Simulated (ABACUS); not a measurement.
Au: band-structure run

- system: Au (Fm-3m, 1 atom in the cell)
- method: Kohn-Sham DFT of a periodic cell, PBE, PseudoDojo NC SR 0.5 PBE standard, no spin polarisation (ABACUS 3.10.1)

The structure derives from an entry of the Crystallography Open Database. It belongs to a series of runs on one base structure; here: bands on the converged density.

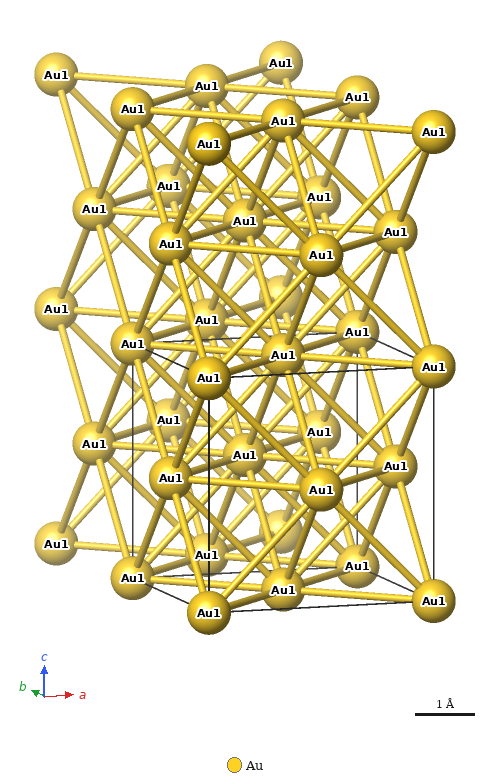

The structure (ball-and-stick view of the cell 4 times as large as that of the calculation, set on its symmetry axes, repeated 1 × 2 × 2, seen slightly off an axis; atoms are numbered from 1 in the order of the input). Near neighbours in the crystal (not all of them lie inside the picture): Au has 12 Au at 2.88 Å.

Input file:
```
INPUT_PARAMETERS
suffix              Au
calculation         nscf
basis_type          lcao
pseudo_dir          ./
orbital_dir         ./
symmetry            -1
dft_functional      pbe
ecutwfc             100.0
pseudo_rcut         10
nspin               1
nbands              20
ks_solver           genelpa
smearing_method     fd
smearing_sigma      0.00367493
scf_thr             1e-07
scf_nmax            100
mixing_type         broyden
mixing_beta         0.7
init_chg            file
out_band            1
```

File STRU:
```
ATOMIC_SPECIES
Au 196.9666 Au.upf

NUMERICAL_ORBITAL
Au_confined-atom_7au_3s2p2d1f.orb

LATTICE_CONSTANT
5.4384893002

LATTICE_VECTORS
0.0000000000 0.7071067812 0.7071067812
0.7071067812 0.0000000000 0.7071067812
0.7071067812 0.7071067812 0.0000000000

ATOMIC_POSITIONS
Cartesian

Au
0.0
1
0.0000000000 0.0000000000 0.0000000000 1 1 1
```

File KPT:
```
K_POINTS
12
Line
0.00000000 0.00000000 0.00000000 10 // G
0.50000000 0.00000000 0.50000000 10 // X
0.50000000 0.25000000 0.75000000 10 // W
0.37500000 0.37500000 0.75000000 10 // K
0.00000000 0.00000000 0.00000000 10 // G
0.50000000 0.50000000 0.50000000 10 // L
0.62500000 0.25000000 0.62500000 10 // U
0.50000000 0.25000000 0.75000000 10 // W
0.50000000 0.50000000 0.50000000 10 // L
0.37500000 0.37500000 0.75000000 1 // K
0.62500000 0.25000000 0.62500000 10 // U
0.50000000 0.00000000 0.50000000 1 // X
```

Run as:
```bash
OMP_NUM_THREADS=1 mpirun -np 4 abacus > log
```

Output:
```
ABACUS v3.10.1

               Atomic-orbital Based Ab-initio Computation at UStc

 ------------------------------------------------------------------------------------

 READING GENERAL INFORMATION
                           global_out_dir = OUT.Au/
                           global_in_card = INPUT
                               pseudo_dir = ./
                              orbital_dir = ./
                                    DSIZE = 4
                                    GSIZE = 1

 READING UNITCELL INFORMATION
                                    ntype = 1
                  lattice constant (Bohr) = 5.43849
              lattice constant (Angstrom) = 2.87792

 READING ATOM TYPE 1
                               atom label = Au
                      L=0, number of zeta = 3
                      L=1, number of zeta = 2
                      L=2, number of zeta = 2
                      L=3, number of zeta = 1
             number of atom for this type = 1

                        TOTAL ATOM NUMBER = 1
CARTESIAN COORDINATES ( UNIT =       5.438489300200 Bohr ).
    atom                   x                   y                   z     mag                  vx                  vy                  vz
tauc_Au1            0.0000000000        0.0000000000        0.0000000000  0.0000        0.0000000000        0.0000000000        0.0000000000

                          Volume (Bohr^3) = 113.742
                             Volume (A^3) = 16.8548

 Lattice vectors: (Cartesian coordinate: in unit of a_0)
                   +0           +0.707107           +0.707107
            +0.707107                  +0           +0.707107
            +0.707107           +0.707107                  +0
 Reciprocal vectors: (Cartesian coordinate: in unit of 2 pi/a_0)
            -0.707107           +0.707107           +0.707107
            +0.707107           -0.707107           +0.707107
            +0.707107           +0.707107           -0.707107
 The esolver type has been set to : ksdft_lcao

                PAO radial cut off (Bohr) = 10

 Read in pseudopotential file is Au.upf
                     pseudopotential type = NC
          exchange-correlation functional = PBE
                 nonlocal core correction = 1
                        valence electrons = 19
                                     lmax = 3
                           number of zeta = 4
                     number of projectors = 7
                           L of projector = 0
                           L of projector = 0
                           L of projector = 1
                           L of projector = 1
                           L of projector = 2
                           L of projector = 2
                           L of projector = 3
     initial pseudo atomic orbital number = 10

 SETUP THE ELECTRONS NUMBER
            electron number of element Au = 19
      total electron number of element Au = 19
            AUTOSET number of electrons:  = 19
                           occupied bands = 10
                                   NLOCAL = 26
                                   NBANDS = 20
                                   NBANDS = 20
                                   NLOCAL = 26

%%%%%%%%%%%%%%%%%%%%%%%%%%%%%%%%%%%%%%%%%%%%%%%%%%%%%%%%%%%%%%%%%%%%%%%%%%%%%%%%%%%%%%%%%%%%%%%%%%%%%%%%%%
 Warning: the number of valence electrons in pseudopotential > 11 for Au: [Xe] 4f14 5d10 6s1
 Pseudopotentials with additional electrons can yield (more) accurate outcomes, but may be less efficient.
 If you're confident that your chosen pseudopotential is appropriate, you can safely ignore this warning.
%%%%%%%%%%%%%%%%%%%%%%%%%%%%%%%%%%%%%%%%%%%%%%%%%%%%%%%%%%%%%%%%%%%%%%%%%%%%%%%%%%%%%%%%%%%%%%%%%%%%%%%%%%

 SETUP THE PLANE WAVE BASIS
 energy cutoff for charge/potential (unit:Ry) = 400
            fft grid for charge/potential = [ 36, 36, 36 ]
                        fft grid division = [ 3, 3, 3 ]
        big fft grid for charge/potential = [ 12, 12, 12 ]
                                     nbxx = 432
                                     nrxx = 11664

 SETUP PLANE WAVES FOR CHARGE/POTENTIAL
                    number of plane waves = 15353
                         number of sticks = 817

 PARALLEL PW FOR CHARGE/POTENTIAL
     PROC   COLUMNS(POT)             PW
        1            205           3839
        2            204           3838
        3            204           3839
        4            204           3837
 --------------- sum -------------------
        4            817          15353
                            number of |g| = 201
                                  max |g| = 298
                                  min |g| = 1.5

----------- Double Check Mixing Parameters Begin ------------
mixing_type: broyden
mixing_beta: 0.7
mixing_gg0: 1
mixing_gg0_min: 0.1
mixing_ndim: 8
----------- Double Check Mixing Parameters End ------------

 SETUP K-POINTS
                                    nspin = 1
                                   nkstot = 102
K-POINTS DIRECT COORDINATES
 KPOINTS    DIRECT_X    DIRECT_Y    DIRECT_Z  WEIGHT
       1  0.00000000  0.00000000  0.00000000  1.0000
       2  0.05000000  0.00000000  0.05000000  1.0000
       3  0.10000000  0.00000000  0.10000000  1.0000
       4  0.15000000  0.00000000  0.15000000  1.0000
       5  0.20000000  0.00000000  0.20000000  1.0000
       6  0.25000000  0.00000000  0.25000000  1.0000
       7  0.30000000  0.00000000  0.30000000  1.0000
       8  0.35000000  0.00000000  0.35000000  1.0000
       9  0.40000000  0.00000000  0.40000000  1.0000
      10  0.45000000  0.00000000  0.45000000  1.0000
      11  0.50000000  0.00000000  0.50000000  1.0000
      12  0.50000000  0.02500000  0.52500000  1.0000
      13  0.50000000  0.05000000  0.55000000  1.0000
      14  0.50000000  0.07500000  0.57500000  1.0000
      15  0.50000000  0.10000000  0.60000000  1.0000
      16  0.50000000  0.12500000  0.62500000  1.0000
      17  0.50000000  0.15000000  0.65000000  1.0000
      18  0.50000000  0.17500000  0.67500000  1.0000
      19  0.50000000  0.20000000  0.70000000  1.0000
      20  0.50000000  0.22500000  0.72500000  1.0000
      21  0.50000000  0.25000000  0.75000000  1.0000
      22  0.48750000  0.26250000  0.75000000  1.0000
      23  0.47500000  0.27500000  0.75000000  1.0000
      24  0.46250000  0.28750000  0.75000000  1.0000
      25  0.45000000  0.30000000  0.75000000  1.0000
      26  0.43750000  0.31250000  0.75000000  1.0000
      27  0.42500000  0.32500000  0.75000000  1.0000
      28  0.41250000  0.33750000  0.75000000  1.0000
      29  0.40000000  0.35000000  0.75000000  1.0000
      30  0.38750000  0.36250000  0.75000000  1.0000
[... 72 further k points ...]

           k-point number in this process = 102
       minimum distributed K point number = 102

[... K-POINTS CARTESIAN COORDINATES: 102 rows ...]

[... K-POINTS DIRECT COORDINATES: 102 rows ...]

 SETUP PLANE WAVES FOR WAVE FUNCTIONS
     energy cutoff for wavefunc (unit:Ry) = 100
              fft grid for wave functions = [ 36, 36, 36 ]
                    number of plane waves = 2445
                         number of sticks = 241

 PARALLEL PW FOR WAVE FUNCTIONS
     PROC   COLUMNS(POT)             PW
        1             60            611
        2             61            613
        3             60            611
        4             60            610
 --------------- sum -------------------
        4            241           2445

 SET NONLOCAL PSEUDOPOTENTIAL PROJECTORS
 max number of nonlocal projetors among all species is 7

 -------------------------------------------
 NONSELF-CONSISTENT
 -------------------------------------------

 SETUP SEARCHING RADIUS FOR PROGRAM TO SEARCH ADJACENT ATOMS
                  longest orb rcut (Bohr) = 7
   longest nonlocal projector rcut (Bohr) = 1.62
                     search radius (Bohr) = 17.2
              searching radius is (Bohr)) = 17.2
         searching radius unit is (Bohr)) = 5.44
                         PeriodicBoundary = 1
                        Radius(unit:lat0) = 3.17
                                   glayer = [ 5, 5, 5 ]
                             glayer_minus = [ 4, 4, 4 ]

Find the coordinate range of the input atom(unit:lat0).
                                  min_tau = [ -5.66, -5.66, -5.66 ]
                                  max_tau = [ 5.66, 5.66, 5.66 ]
                                BoxNumber = [ 9, 9, 9 ]

 SETUP EXTENDED REAL SPACE GRID FOR GRID INTEGRATION
                          real space grid = [ 36, 36, 36 ]
                 big cell numbers in grid = [ 12, 12, 12 ]
             meshcell numbers in big cell = [ 3, 3, 3 ]
                        extended fft grid = [ 19, 19, 19 ]
                dimension of extened grid = [ 51, 51, 51 ]
                            UnitCellTotal = 125
              Atom number in sub-FFT-grid = 1
    Local orbitals number in sub-FFT-grid = 26
                                ParaV.nnr = 15717
                                 init_chg = file
 try to read charge from file
 Read in the charge density: OUT.Au//Au-CHARGE-DENSITY.restart

 LCAO ALGORITHM --------------- ION=   1  ELEC=   1--------------------------------
[... levels at 102 k points of this process ...]

 Density error is 0.00000000000
----------------------------------------------------------
     Energy           Rydberg                 eV
----------------------------------------------------------
 E_KohnSham     -296.2607528444      -4030.8343324540
 E_KS(sigma->0) -296.2606625705      -4030.8331042136
 E_Harris       -296.2607528444      -4030.8343324540
 E_band         -14.6779795370       -199.7041568310
 E_one_elec     -80.5998568761       -1096.6173114992
 E_Hartree      51.6902051829        703.2813212771
 E_xc           -52.1519443314       -709.5636046856
 E_Ewald        -215.1989762720      -2927.9322810656
 E_entropy(-TS) -0.0001805479        -0.0024564807
 E_descf        0.0000000000         0.0000000000
 E_exx          0.0000000000         0.0000000000
 E_Fermi        1.6905449273         23.0010437359
----------------------------------------------------------

 charge density convergence is achieved
 final etot is -4030.8343325 eV
 EFERMI = 23.001043736 eV

 STATE ENERGY(eV) AND OCCUPATIONS    NSPIN == 1
 1/102 kpoint (Cartesian) = 0.0000 0.0000 0.0000 (481 pws)
       1       -84.6606      0.0196078
       2       -35.9078      0.0196078
       3       -35.9078      0.0196078
       4       -35.9078      0.0196078
       5        11.0236      0.0196078
       6        16.2596      0.0196078
       7        16.2596      0.0196078
       8        16.2596      0.0196078
       9        17.8108      0.0196078
      10        17.8108      0.0196078
      11        35.6933        0.00000
      12        39.8137        0.00000
      13        39.8137        0.00000
      14        39.8137        0.00000
      15        51.1603        0.00000
      16        51.1603        0.00000
      17        51.1603        0.00000
      18        51.3554        0.00000
      19        51.3554        0.00000
      20        51.3554        0.00000

 2/102 kpoint (Cartesian) = 0.0000 0.070711 0.0000 (482 pws)
       1       -84.6602      0.0196078
       2       -35.9132      0.0196078
       3       -35.9099      0.0196078
       4       -35.9099      0.0196078
       5        11.1420      0.0196078
       6        16.1970      0.0196078
       7        16.3126      0.0196078
       8        16.3126      0.0196078
       9        17.7434      0.0196078
      10        17.8366      0.0196078
      11        35.8445        0.00000
      12        39.5821        0.00000
      13        39.7530        0.00000
      14        39.7530        0.00000
      15        49.1551        0.00000
      16        49.1551        0.00000
      17        50.0724        0.00000
      18        51.4943        0.00000
      19        52.6784        0.00000
      20        53.5228        0.00000

 3/102 kpoint (Cartesian) = 0.0000 0.14142 0.0000 (483 pws)
       1       -84.6590      0.0196078
       2       -35.9290      0.0196078
       3       -35.9162      0.0196078
       4       -35.9162      0.0196078
       5        11.4908      0.0196078
       6        16.0195      0.0196078
       7        16.4704      0.0196078
       8        16.4704      0.0196078
       9        17.5548      0.0196078
      10        17.9124      0.0196078
      11        36.2797        0.00000
      12        39.0197        0.00000
      13        39.4655        0.00000
      14        39.4655        0.00000
      15        47.4621        0.00000
      16        47.5587        0.00000
      17        47.5587        0.00000
      18        51.8946        0.00000
      19        54.4411        0.00000
      20        55.6578        0.00000

 4/102 kpoint (Cartesian) = 0.0000 0.21213 0.0000 (487 pws)
       1       -84.6572      0.0196078
       2       -35.9535      0.0196078
       3       -35.9259      0.0196078
       4       -35.9259      0.0196078
       5        12.0468      0.0196078
       6        15.7543      0.0196078
       7        16.7288      0.0196078
       8        16.7288      0.0196078
       9        17.2885      0.0196078
      10        18.0328      0.0196078
      11        36.9474        0.00000
      12        38.3939        0.00000
      13        38.7216        0.00000
      14        38.7216        0.00000
      15        44.3478        0.00000
      16        46.8275        0.00000
      17        46.8275        0.00000
      18        52.5166        0.00000
      19        57.1598        0.00000
      20        57.4381        0.00000

 5/102 kpoint (Cartesian) = 0.0000 0.28284 0.0000 (489 pws)
       1       -84.6549      0.0196078
       2       -35.9840      0.0196078
       3       -35.9382      0.0196078
       4       -35.9382      0.0196078
       5        12.7538      0.0196078
       6        15.4376      0.0196078
       7        17.0314      0.0196078
       8        17.0794      0.0196078
       9        17.0794      0.0196078
      10        18.1886      0.0196078
      11        37.4791        0.00000
      12        37.4791        0.00000
      13        37.7715        0.00000
      14        37.8928        0.00000
      15        41.2408        0.00000
      16        47.0845        0.00000
      17        47.0845        0.00000
      18        53.3180        0.00000
      19        55.1079        0.00000
      20        58.7810        0.00000

 6/102 kpoint (Cartesian) = 0.0000 0.35355 0.0000 (489 pws)
       1       -84.6523      0.0196078
       2       -36.0177      0.0196078
       3       -35.9517      0.0196078
       4       -35.9517      0.0196078
       5        13.4758      0.0196078
       6        15.1066      0.0196078
       7        16.9549      0.0196078
       8        17.5074      0.0196078
       9        17.5074      0.0196078
      10        18.3667      0.0196078
      11        35.9774        0.00000
      12        35.9774        0.00000
      13        37.3533        0.00000
      14        38.5004        0.00000
      15        38.6621        0.00000
      16        48.1411        0.00000
      17        48.1411        0.00000
      18        53.0544        0.00000
      19        54.2624        0.00000
      20        59.7542        0.00000

[... levels at 96 further k points ...]

 --------------------------------------------
 !FINAL_ETOT_IS -4030.834332453964 eV
 --------------------------------------------

 Output bands in file: OUT.Au/BANDS_1.dat
```

Standard output:
```
ABACUS v3.10.1

               Atomic-orbital Based Ab-initio Computation at UStc

%%%%%%%%%%%%%%%%%%%%%%%%%%%%%%%%%%%%%%%%%%%%%%%%%%%%%%%%%%%%%%%%%%%%%%%%%%%%%%%%%%%%%%%%%%%%%%%%%%%%%%%%%
 Warning: the number of valence electrons in pseudopotential > 11 for Au: [Xe] 4f14 5d10 6s1
 Pseudopotentials with additional electrons can yield (more) accurate outcomes, but may be less efficient.
 If you're confident that your chosen pseudopotential is appropriate, you can safely ignore this warning.
%%%%%%%%%%%%%%%%%%%%%%%%%%%%%%%%%%%%%%%%%%%%%%%%%%%%%%%%%%%%%%%%%%%%%%%%%%%%%%%%%%%%%%%%%%%%%%%%%%%%%%%%%

 UNIFORM GRID DIM        : 36 * 36 * 36
 UNIFORM GRID DIM(BIG)   : 12 * 12 * 12
 ---------------------------------------------------------
 ---------------------------------------------------------
 SPIN    KPOINTS         PROCESSORS  THREADS     NBASE
 1       102             4           4           26
 ---------------------------------------------------------
 Use Systematically Improvable Atomic bases
 ---------------------------------------------------------
 ELEMENT ORBITALS        NBASE       NATOM       XC
 Au      3s2p2d1f-7au    26          1
 ---------------------------------------------------------
 Initial plane wave basis and FFT box
 ---------------------------------------------------------
 -------------------------------------------
 NONSELF-CONSISTENT :
 -------------------------------------------
 START CHARGE      : file
 ITER       ETOT/eV          EDIFF/eV         DRHO     TIME/s
 GE1     -4.03083433e+03   0.00000000e+00   0.0000e+00   0.28
```

Key numbers:

```csv
quantity,value
outcome,converged
space group (tolerance 0.01 Å),Fm-3m (225)
electrons treated,19
Fermi energy of the self-consistent step,20.995 eV
hardware,"4 threads of Intel Xeon @ 2.90GHz (Ice Lake), 16 GiB of memory available, shared host"
wall time,0.62 s (CPU time 2.2 s)
peak memory,0.36 GiB
```

Remarks:

Points of doubt noted for this run: home made orbitals. Spin–orbit coupling is left out, which matters for Au.
